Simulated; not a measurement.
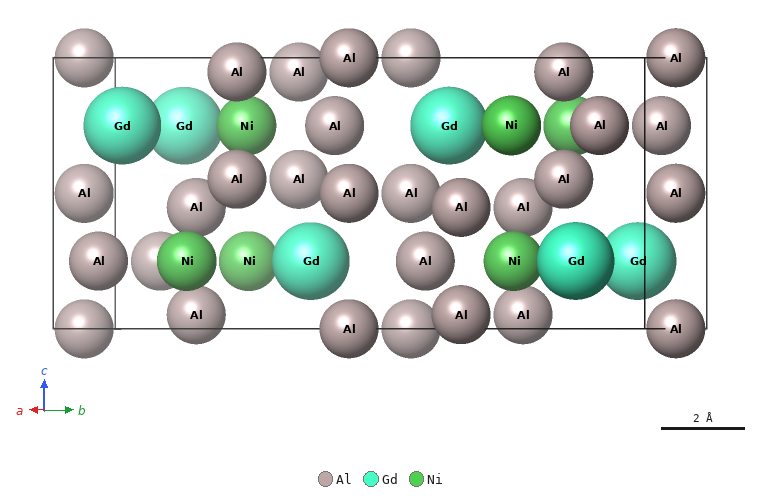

Figure 1. The input geometry (spheres-only view of the cell 2 times as large as that of the calculation, set on its symmetry axes, seen at an oblique angle). An atom can appear more than once, as a periodic image.

Single-point calculation, with input and output: GdAl4Ni

The run: single-point calculation of GdAl4Ni (Cmcm, 12 atoms in the cell). Method and program: DFT, r2SCAN, plane waves, PAW, spin-polarised.

The structure derives from a Materials Project entry.

Input:
```yaml
crystal:
  lattice:
    - [2.0225750546, -7.6892691717, 0.0]
    - [2.0225750546, 7.6892691717, 0.0]
    - [0.0, 0.0, 6.5444276528]
  atoms:
    - { symbol: Al, position: [0.5, 0.5, 0.0] }
    - { symbol: Al, position: [0.5, 0.5, 0.5] }
    - { symbol: Al, position: [0.0765650363, 0.9234349637, 0.75] }
    - { symbol: Al, position: [0.9234349637, 0.0765650363, 0.25] }
    - { symbol: Al, position: [0.6893996493, 0.3106003507, 0.947993249] }
    - { symbol: Al, position: [0.3106003507, 0.6893996493, 0.052006751] }
    - { symbol: Al, position: [0.6893996493, 0.3106003507, 0.552006751] }
    - { symbol: Al, position: [0.3106003507, 0.6893996493, 0.447993249] }
    - { symbol: Gd, position: [0.8830946566, 0.1169053434, 0.75], spin: 7.65 }
    - { symbol: Gd, position: [0.1169053434, 0.8830946566, 0.25], spin: 7.65 }
    - { symbol: Ni, position: [0.2257277871, 0.7742722129, 0.75] }
    - { symbol: Ni, position: [0.7742722129, 0.2257277871, 0.25] }
basis:
  ecutwfc: 420
kpoints:
  mp_grid: { grid: [8, 8, 6] }
hamiltonian:
  xc: r2scan
scf:
  occupations: { method: gaussian, width: 0.05 }
  lower_state_search: "off"
  initial_density: { chi_scale: 0.0 }
output:
  forces: true
  eigenvalues: true
  stress: true
magnetization:
  spin_polarized: true
```

Run on 8 threads of Arm Neoverse V1, 24 GiB of memory available, shared host.

Launch command:
```bash
dft run input.yaml --threads 8 --pin off --max-ram 14336MiB --backend cpu --events-out ev --progress --plain --runs-dir out
```

What the program printed:
```
Warning: basis.ecutwfc = 420 eV is below the records' recommended 500 eV, and the density's cutoff is lower with it unless basis.ecutrho_ratio is high enough to keep the records' density cutoff: compare with a run at a higher cutoff
Engine: dft, aarch64-unknown-linux-gnu
Pseudopotentials: kind: paw
Pseudopotential: Al, paw, valence charge 3, recommended cutoff 500 eV (meta_gga), Al.paw
Pseudopotential: Gd, paw, valence charge 18, recommended cutoff 500 eV (meta_gga), Gd.paw
Pseudopotential: Ni, paw, valence charge 18, recommended cutoff 500 eV (meta_gga), Ni.paw
Functional definition: r2SCAN
  parameter k0 = 0.174
  parameter k1 = 0.065
  parameter a1 = 4.9479
  exchange = r2scan_x(k0 = k0, k1 = k1, a1 = a1)
  correlation = r2scan_c
Crystal: 12 atoms, lattice volume = 203.560 Å³
Basis set: ecut = 420 eV, 3991 PW (Γ), exchange–correlation on 216×216×180 points (64 copies of the dense FFT grid, shifted against one another)
Bands: 68, of which v1, the nominal top of the filled ones, is band 48 counted from 1 (47 counted from 0)
Symmetry: 8 space group operations
Space group: Cmcm (ITA 63), of the structure as read, at distance tolerance 5.9e-5 Å
Magnetic group: BNS 63.457 (UNI 555), of the structure as read, at distance tolerance 5.9e-5 Å
k-points: 84 of 384
Non-local potential: Al, projectors of the file, l = 0: 2, l = 1: 2, l = 2: 1
Non-local potential: Gd, projectors of the file, l = 0: 3, l = 1: 2, l = 2: 2, l = 3: 3
Non-local potential: Ni, projectors of the file, l = 0: 3, l = 1: 2, l = 2: 3, l = 3: 1
PAW form: soft (Blöchl's): semilocal exchange-correlation on the pseudo side does not see the compensation charge
PAW frozen core: Al, regenerated for the run's functional (the file was generated under x = pbe(κ = 0.804, μ = 0.2195149727645171), c = pbe(β = 0.06672455060314922))
PAW frozen core: Gd, regenerated for the run's functional (the file was generated under x = pbe(κ = 0.804, μ = 0.2195149727645171), c = pbe(β = 0.06672455060314922))
PAW frozen core: Ni, regenerated for the run's functional (the file was generated under x = pbe(κ = 0.804, μ = 0.2195149727645171), c = pbe(β = 0.06672455060314922))
PAW one-centre angular grid: Al, 302 points (default); XC on 160 Gauss nodes
PAW one-centre angular grid: Gd, 2702 points (default); XC on 224 Gauss nodes
PAW one-centre angular grid: Ni, 590 points (default); XC on 160 Gauss nodes
Initial density: superposition of atomic densities (chi_scale 0, normalization cell)
Starting moments: Σ|m| = 15.3 μB on 2 of 12 sites
Initial wavefunctions: pseudopotential atomic-orbital guess
Functional: x = r2scan, c = r2scan; τ floored in thin density (d = 2e-4 eV/Å³)
SCF iter   1: F=-34682.293426 eV  HF=-34708.353111 eV  |F-HF|=2.61e1  |Δ(HF+E_count)|=         —  Δρ=1.67e-1 (↑1.24e-1 ↓1.67e-1)  dr2=3.72e1  dr2_τ=1.02e0  dr2_m=3.48e1  M=14.922 μB ∫|m|=15.355 μB  β_m=1.00  ethr=3.10e-3  ⟨swp⟩=7.6  Hψ=51293  notcnv=0  defer=14
preconditioner: auto → Kerker (q_TF=auto, 2.407 Å⁻¹)  [metal: Δε(μ)=0.001 eV  Ē_g=7.925 eV  σ=0.050 eV  W_gap=0.01  n_scr=44 (ndim 8)  ℏωp=21.8 eV  f_vac=0.000  D(μ)=3.89/eV (n_scr^D=14)]
spin=Collinear: Kerker preconditioning applied to the charge; magnetization (m = ρ↑ − ρ↓) channel mixes plain (no charge-response kernel on spin).
SCF iter   2: F=-34708.763471 eV  HF=-34696.840107 eV  |F-HF|=1.19e1  |Δ(HF+E_count)|=    1.15e1  Δρ=3.63e-2 (↑2.55e-2 ↓3.63e-2)  dr2=6.17e0  dr2_τ=1.17e-1  dr2_m=6.70e-1  M=14.384 μB ∫|m|=15.070 μB  β_m=0.30  ethr=3.10e-3  ⟨swp⟩=3.5  Hψ=29526  notcnv=0  defer=1291  κ⁻¹=1.0e0(r=1)
SCF iter   3: F=-34707.960952 eV  HF=-34704.022601 eV  |F-HF|=3.94e0  |Δ(HF+E_count)|=    7.18e0  Δρ=2.43e-2 (↑1.83e-2 ↓2.43e-2)  dr2=6.73e0  dr2_τ=1.20e-2  dr2_m=3.19e-1  M=14.403 μB ∫|m|=15.081 μB  β_m=1.00  ethr=3.10e-3  ⟨swp⟩=2.2  Hψ=21440  notcnv=0  defer=1291  κ⁻¹=2.9e-2(r=2)
SCF iter   4: F=-34712.383984 eV  HF=-34706.670149 eV  |F-HF|=5.71e0  |Δ(HF+E_count)|=    2.65e0  Δρ=1.08e-2 (↑1.08e-2 ↓1.08e-2)  dr2=6.64e-1  dr2_τ=5.14e-3  dr2_m=1.15e-3  M=14.204 μB ∫|m|=14.938 μB  β_m=0.30  ethr=3.10e-3  ⟨swp⟩=3.4  Hψ=18417  notcnv=0  defer=1290  κ⁻¹=6.8e-3(r=3)
SCF iter   5: F=-34712.866673 eV  HF=-34709.821401 eV  |F-HF|=3.05e0  |Δ(HF+E_count)|=    3.15e0  Δρ=4.09e-3 (↑3.51e-3 ↓4.09e-3)  dr2=1.06e-1  dr2_τ=4.65e-3  dr2_m=2.00e-3  M=14.184 μB ∫|m|=14.928 μB  β_m=0.30  ethr=6.92e-4  ⟨swp⟩=3.2  Hψ=24716  notcnv=0  defer=1279  κ⁻¹=7.7e-5(r=4)
SCF iter   6: F=-34712.949466 eV  HF=-34711.398323 eV  |F-HF|=1.55e0  |Δ(HF+E_count)|=    1.58e0  Δρ=3.33e-3 (↑2.61e-3 ↓3.33e-3)  dr2=5.66e-2  dr2_τ=1.89e-3  dr2_m=4.07e-3  M=14.162 μB ∫|m|=14.893 μB  β_m=1.20  ethr=1.10e-4  ⟨swp⟩=2.5  Hψ=22111  notcnv=0  defer=1279
Mixer restart at iter 6: flushing history
spin-set hold released at iteration 6 (site moments contracting): the magnetisation degrees of freedom join the quasi-Newton model from the next iteration; the mixer history was flushed
SCF iter   7: F=-34713.037771 eV  HF=-34712.275637 eV  |F-HF|=7.62e-1  |Δ(HF+E_count)|=   8.77e-1  Δρ=2.73e-3 (↑2.72e-3 ↓2.73e-3)  dr2=3.46e-2  dr2_τ=1.01e-3  dr2_m=5.80e-4  M=14.154 μB ∫|m|=14.852 μB  β_m=1.20  ethr=5.90e-5  ⟨swp⟩=2.6  Hψ=21949  notcnv=0  defer=1279  κ⁻¹=1.0e0(r=1)
SCF iter   8: F=-34713.081102 eV  HF=-34712.537543 eV  |F-HF|=5.44e-1  |Δ(HF+E_count)|=   2.62e-1  Δρ=1.13e-3 (↑5.38e-4 ↓1.13e-3)  dr2=2.87e-3  dr2_τ=6.19e-4  dr2_m=4.52e-4  M=14.155 μB ∫|m|=14.845 μB  β_m=1.20  ethr=3.61e-5  ⟨swp⟩=2.0  Hψ=19633  notcnv=0  defer=1279  κ⁻¹=6.1e-3(r=2)
SCF iter   9: F=-34713.116622 eV  HF=-34713.080583 eV  |F-HF|=3.60e-2  |Δ(HF+E_count)|=   5.43e-1  Δρ=5.36e-4 (↑4.78e-4 ↓5.36e-4)  dr2=1.32e-3  dr2_τ=2.81e-5  dr2_m=6.45e-5  M=14.170 μB ∫|m|=14.826 μB  β_m=1.20  ethr=2.99e-6  ⟨swp⟩=3.4  Hψ=26492  notcnv=0  defer=1279  κ⁻¹=1.2e-3(r=3)
SCF iter  10: F=-34713.118254 eV  HF=-34713.107993 eV  |F-HF|=1.03e-2  |Δ(HF+E_count)|=   2.74e-2  Δρ=4.25e-4 (↑4.25e-4 ↓3.78e-4)  dr2=1.05e-3  dr2_τ=1.12e-5  dr2_m=1.33e-5  M=14.175 μB ∫|m|=14.834 μB  β_m=1.20  ethr=1.37e-6  ⟨swp⟩=2.1  Hψ=18253  notcnv=0  defer=1277  κ⁻¹=1.2e-4(r=4)
SCF iter  11: F=-34713.118888 eV  HF=-34713.111984 eV  |F-HF|=6.90e-3  |Δ(HF+E_count)|=   3.99e-3  Δρ=2.04e-4 (↑2.04e-4 ↓1.96e-4)  dr2=2.54e-4  dr2_τ=7.27e-6  dr2_m=4.84e-6  M=14.178 μB ∫|m|=14.848 μB  β_m=1.20  ethr=1.10e-6  ⟨swp⟩=2.0  Hψ=18760  notcnv=0  defer=1275  κ⁻¹=6.0e-5(r=5)
SCF iter  12: F=-34713.119249 eV  HF=-34713.118923 eV  |F-HF|=3.26e-4  |Δ(HF+E_count)|=   6.94e-3  Δρ=1.57e-4 (↑1.39e-4 ↓1.57e-4)  dr2=1.56e-4  dr2_τ=1.11e-6  dr2_m=2.29e-6  M=14.182 μB ∫|m|=14.856 μB  β_m=1.20  ethr=2.64e-7  ⟨swp⟩=2.0  Hψ=19117  notcnv=0  defer=1273  κ⁻¹=1.9e-5(r=6)
SCF iter  13: F=-34713.119346 eV  HF=-34713.119415 eV  |F-HF|=6.89e-5  |Δ(HF+E_count)|=   4.92e-4  Δρ=1.21e-4 (↑1.21e-4 ↓1.14e-4)  dr2=9.62e-5  dr2_τ=1.04e-7  dr2_m=8.81e-8  M=14.182 μB ∫|m|=14.851 μB  β_m=1.20  ethr=1.63e-7  ⟨swp⟩=2.0  Hψ=17523  notcnv=0  defer=1273  κ⁻¹=9.6e-6(r=7)
SCF iter  14: F=-34713.119513 eV  HF=-34713.119379 eV  |F-HF|=1.34e-4  |Δ(HF+E_count)|=   3.53e-5  Δρ=4.54e-5 (↑4.54e-5 ↓4.46e-5)  dr2=1.36e-5  dr2_τ=1.30e-7  dr2_m=1.40e-7  M=14.181 μB ∫|m|=14.847 μB  β_m=1.20  ethr=1.00e-7  ⟨swp⟩=2.4  Hψ=16980  notcnv=0  defer=1273  κ⁻¹=1.5e-6(r=8)
SCF iter  15: F=-34713.119526 eV  HF=-34713.119499 eV  |F-HF|=2.73e-5  |Δ(HF+E_count)|=   1.19e-4  Δρ=1.73e-5 (↑1.73e-5 ↓1.34e-5)  dr2=1.64e-6  dr2_τ=5.28e-8  dr2_m=4.82e-8  M=14.181 μB ∫|m|=14.848 μB  β_m=1.20  ethr=1.41e-8  ⟨swp⟩=2.0  Hψ=16831  notcnv=0  defer=1273  κ⁻¹=2.1e-6(r=8)
SCF iter  16: F=-34713.119526 eV  HF=-34713.119503 eV  |F-HF|=2.40e-5  |Δ(HF+E_count)|=   3.67e-6  Δρ=1.33e-5 (↑1.33e-5 ↓1.31e-5)  dr2=1.52e-6  dr2_τ=2.99e-8  dr2_m=2.96e-8  M=14.181 μB ∫|m|=14.849 μB  β_m=1.20  ethr=1.71e-9  ⟨swp⟩=2.0  Hψ=16875  notcnv=0  defer=1273  κ⁻¹=6.9e-6(r=8)
SCF iter  17: F=-34713.119529 eV  HF=-34713.119529 eV  |F-HF|=5.51e-7  |Δ(HF+E_count)|=   2.63e-5  Δρ=3.99e-6 (↑3.61e-6 ↓3.99e-6)  dr2=7.39e-8  dr2_τ=2.48e-10  dr2_m=3.61e-9  M=14.181 μB ∫|m|=14.849 μB  β_m=1.20  ethr=1.04e-10  ⟨swp⟩=12.9  Hψ=69342  notcnv=0  κ⁻¹=1.8e-5(r=8)
SCF iter  18: F=-34713.119529 eV  HF=-34713.119527 eV  |F-HF|=1.82e-6  |Δ(HF+E_count)|=   1.34e-6  Δρ=2.57e-6 (↑2.57e-6 ↓2.07e-6)  dr2=1.64e-8  dr2_τ=1.99e-9  dr2_m=2.01e-9  M=14.181 μB ∫|m|=14.848 μB  β_m=1.20  ethr=7.69e-11  ⟨swp⟩=5.3  Hψ=42671  notcnv=0  κ⁻¹=4.6e-6(r=8)
SCF iter  19: F=-34713.119529 eV  HF=-34713.119529 eV  |F-HF|=7.43e-7  |Δ(HF+E_count)|=   1.20e-6  Δρ=1.34e-6 (↑1.34e-6 ↓9.85e-7)  dr2=5.20e-9  dr2_τ=5.61e-10  dr2_m=7.44e-10  M=14.181 μB ∫|m|=14.848 μB  β_m=1.20  ethr=1.71e-11  ⟨swp⟩=4.5  Hψ=36500  notcnv=0  κ⁻¹=2.6e-6(r=8)
SCF iter  20: F=-34713.119529 eV  HF=-34713.119529 eV  |F-HF|=3.42e-9  |Δ(HF+E_count)|=   8.01e-7  Δρ=8.40e-7 (↑8.40e-7 ↓7.52e-7)  dr2=2.49e-9  dr2_τ=1.37e-11  dr2_m=7.52e-11  M=14.181 μB ∫|m|=14.848 μB  ethr=5.42e-12  ⟨swp⟩=4.6  Hψ=38364  notcnv=0
SCF 1 converged in 20 iterations: F = -34713.119529 eV  dr2 = 2.49e-9
  greatest PAW one-centre occupation: 1.001 electrons in one spin orbital (limit 2), on the Ni atom at site 11 (counted from 0), in its partial waves of l = 1
```

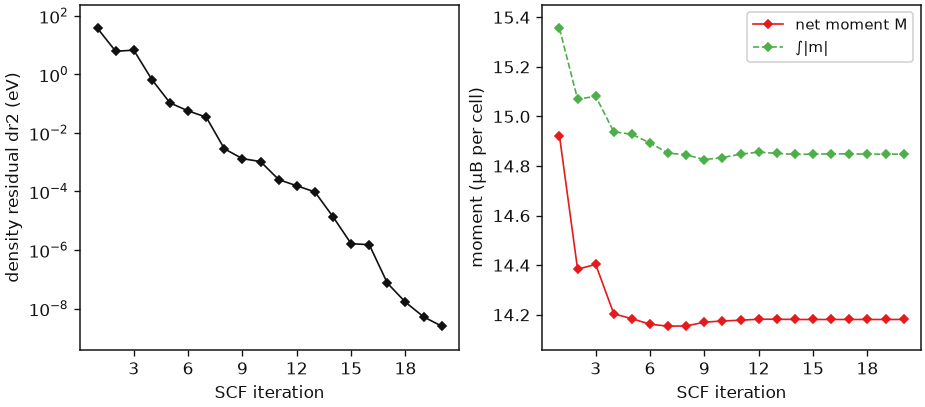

Figure 2. Convergence of the self-consistent field: density residual dr2 and magnetic moment against the SCF iteration. The residual falls almost steadily, with no more than small rises. The net moment goes from 14.9 to 14.2 μB per cell.

```
this state was not tested for a lower state beside it, because the mixer in use, unlike msr1, does not test its closes by its own steps (another_mixer; see scf.mixing.algorithm and scf.lower_state_search)
SCF converged after 20 iterations
Magnetization: 14.1809 μB (55.0905 up, 40.9095 down)
Absolute magnetization: 14.8632 μB (∫|ρ↑−ρ↓|, with the PAW one-centre terms)
Spin contamination: 0.0922 ħ² per cell (⟨S²⟩ above its minimum at these occupations)
Per-site moments (μB) at R_I (Å): [(-0.03167176581976975, 1.1779070105010632), (-0.031671765819769764, 1.1779070105010632), (-0.00749774763385702, 0.9462358465662382), (-0.007497747633857343, 0.9462358465662382), (-0.012938896424790172, 0.9770233077734369), (-0.012938896424790272, 0.9770233077734369), (-0.01293889642479017, 0.9770233077734368), (-0.01293889642479101, 0.9770233077734369), (7.069288273285931, 1.2273078066680507), (7.06928827328593, 1.2273078066680507), (-0.0021797035172749567, 0.9462358465662382), (-0.002179703517275846, 0.9462358465662382)]
Free energy (F): -34713.119529 eV
Harris-Foulkes:  -34713.119529 eV  (|F-HF|=3.42e-9)
Internal energy: -34713.115309 eV  (E = F + TS)
E sigma→0 (E₀):  -34713.117419 eV
Entropy (-TS):   -0.004221 eV (-0.352 meV/atom)
Fermi energy:    10.976428 eV
--- Per-component energies (eV) ---
  E_band       = -861.905101
  E_kinetic    = 1572.204452
  E_local      = -16597.258578  (includes V_loc(G=0)·N_el)
  E_nonlocal   = 1918.458559
  E_hartree    = 7290.177302
  E_xc         = -910.146560
  E_vxc        = -1060.624908  (∫ρ·V_xc dr)
  E_paw        = -20006.726655  (= ΣΔE_a)
  E_vpaw       = -1333.758617  (= ΣTr[D̂ρ^β])
  E_aug_tail   = 0.000998  (compensation charges beyond the density's cutoff)
  E_vtau       = 58.722469  (kinetic-family band-sum trace: ∫τ·v_τ [+ j·A + Jᵃ·Aᵃ] dr)
  E_ewald      = -7979.422475
  E_core_change = -0.402351  (= ΣΔE_core)
  E_smearing   = -0.004221  (= −TS)
  E_closure    = 0.000000  (closes the sum)
  Σ components = -34713.119529   (vs F -34713.119529, Δ=0.00e0)
--- Forces (eV/Å), atoms counted from 1 ---
  atom   1  Al     0.00000000     0.00000000    -0.00000000
  atom   2  Al     0.00000000     0.00000000     0.00000000
  atom   3  Al     0.00000000    -0.13376778     0.00000000
  atom   4  Al     0.00000000     0.13376778     0.00000000
  atom   5  Al     0.00000000    -0.03868818    -0.09543964
  atom   6  Al     0.00000000     0.03868818     0.09543964
  atom   7  Al     0.00000000    -0.03868818     0.09543964
  atom   8  Al     0.00000000     0.03868818    -0.09543964
  atom   9  Gd     0.00000000     0.01765687     0.00000000
  atom  10  Gd     0.00000000    -0.01765687     0.00000000
  atom  11  Ni     0.00000000     0.05356382     0.00000000
  atom  12  Ni     0.00000000    -0.05356382     0.00000000
  max |Σ_I F_I| component: 1.39e-17 eV/Å
--- Stress (GPa, compression-positive) ---
        1.205150       0.000000       0.000000
        0.000000       1.170065       0.000000
        0.000000       0.000000       1.180456
  P = ⅓ Tr σ = 1.1852 GPa (11.852 kbar)
--- Band table (eV; the first three rows and the last of 168) ---
  k-point 0 ↑: bands = ["-96.1770", "-96.1769", "-55.1194", "-55.1193", "-55.1138", "-55.1133", "-55.0598", "-55.0597", "-35.6289", "-35.6284", "-12.5230", "-12.5067", "-12.4667", "-12.4430", "-12.3179", "-12.3167", "0.4935", "2.5212", "3.2959", "4.3380", "5.7020", "5.7826", "5.8281", "5.8363", "5.8704", "5.8799", "5.8812", "5.8864", "5.8868", "5.8890", "5.8913", "5.8924", "5.8929", "5.9092", "5.9262", "5.9291", "6.5738", "6.7077", "7.0139", "7.6679", "7.6998", "8.0022", "8.2152", "8.4043", "8.4727", "8.4746", "8.6198", "8.6420", "9.2494", "9.2964", "9.7139", "9.8663", "11.0984", "11.1787", "11.7889", "11.9514", "12.0044", "12.1985", "12.7979", "13.2722", "13.4298", "13.5882", "13.6027", "13.8973", "13.9837", "14.5271", "14.5445", "15.3034"]
  k-point 1 ↑: bands = ["-96.1770", "-96.1769", "-55.1194", "-55.1193", "-55.1138", "-55.1134", "-55.0598", "-55.0597", "-35.6289", "-35.6285", "-12.5223", "-12.5083", "-12.4649", "-12.4444", "-12.3178", "-12.3168", "0.6022", "2.3881", "3.3722", "4.1731", "5.1796", "5.7851", "5.8465", "5.8494", "5.8629", "5.8783", "5.8787", "5.8859", "5.8874", "5.8893", "5.8896", "5.8927", "5.8927", "5.9268", "5.9294", "6.2009", "6.3638", "6.9953", "7.3472", "7.6989", "7.7083", "8.0991", "8.2166", "8.3742", "8.4546", "8.4725", "8.5412", "8.7360", "9.3753", "9.4100", "9.7589", "9.8505", "10.9744", "11.2424", "11.6230", "11.9841", "12.1236", "12.1827", "12.6215", "13.0608", "13.4448", "13.5216", "13.6275", "13.8063", "13.9875", "14.0273", "14.1295", "15.2691"]
  k-point 2 ↑: bands = ["-96.1770", "-96.1770", "-55.1193", "-55.1193", "-55.1137", "-55.1135", "-55.0598", "-55.0598", "-35.6288", "-35.6286", "-12.5204", "-12.5124", "-12.4602", "-12.4485", "-12.3176", "-12.3170", "0.9172", "1.9580", "3.6013", "4.2077", "4.5410", "5.2923", "5.8480", "5.8545", "5.8627", "5.8742", "5.8842", "5.8858", "5.8878", "5.8905", "5.8914", "5.8932", "5.8944", "5.9283", "5.9298", "5.9346", "7.0843", "7.5449", "7.5804", "7.6961", "7.7954", "8.1566", "8.1978", "8.2277", "8.3210", "8.4183", "8.6809", "9.3837", "9.3963", "9.5869", "9.8038", "9.9522", "10.5970", "11.2533", "11.6215", "11.8633", "11.9259", "12.0923", "12.6542", "12.8972", "13.0127", "13.0321", "13.1236", "13.1321", "14.2813", "14.4575", "14.7712", "15.3192"]
  k-point 83 ↓: bands = ["-96.1619", "-96.1619", "-55.0998", "-55.0998", "-55.0994", "-55.0994", "-55.0505", "-55.0505", "-31.9406", "-31.9406", "-9.9511", "-9.9511", "-9.8671", "-9.8671", "-9.6923", "-9.6923", "1.7535", "1.7535", "2.9198", "2.9198", "6.3979", "6.3979", "6.9413", "6.9413", "7.8346", "7.8346", "7.9624", "7.9624", "8.2033", "8.2033", "8.4948", "8.4948", "8.8450", "8.8450", "9.7049", "9.7049", "10.1677", "10.1677", "10.4814", "10.4814", "11.3274", "11.3274", "11.9423", "11.9423", "12.5451", "12.5451", "12.8394", "12.8394", "12.8427", "12.8427", "12.9813", "12.9813", "12.9892", "12.9892", "13.0421", "13.0421", "13.1234", "13.1234", "13.4807", "13.4807", "14.4519", "14.4519", "14.7425", "14.7425", "15.0120", "15.0120", "15.1903", "15.1903"]
```

Results in brief:

```csv
quantity,value
outcome,converged
space group (tolerance 0.01 Å),Cmcm (63)
electrons treated,96
free energy,−34713.1195 eV
Fermi energy,10.976 eV
gap on the k-point mesh,none (metallic)
net moment of the cell,14.18 μB
integrated absolute moment,14.86 μB
pressure,1.19 GPa
largest force (length of the vector),0.134 eV/Å
wall time,81 s (CPU time 9.9 min)
peak memory,2.5 GiB
```

Remarks:

Settings chosen away from the usual ones: scf.initial_density.chi_scale set to 0.0; hamiltonian.xc set to r2scan (from pbesol). These settings are looser than, or depart from, a standard set-up, so the numbers are not reference values for this system. The program warns: the cutoff is below the recommended one; the state was not tested for a lower one.
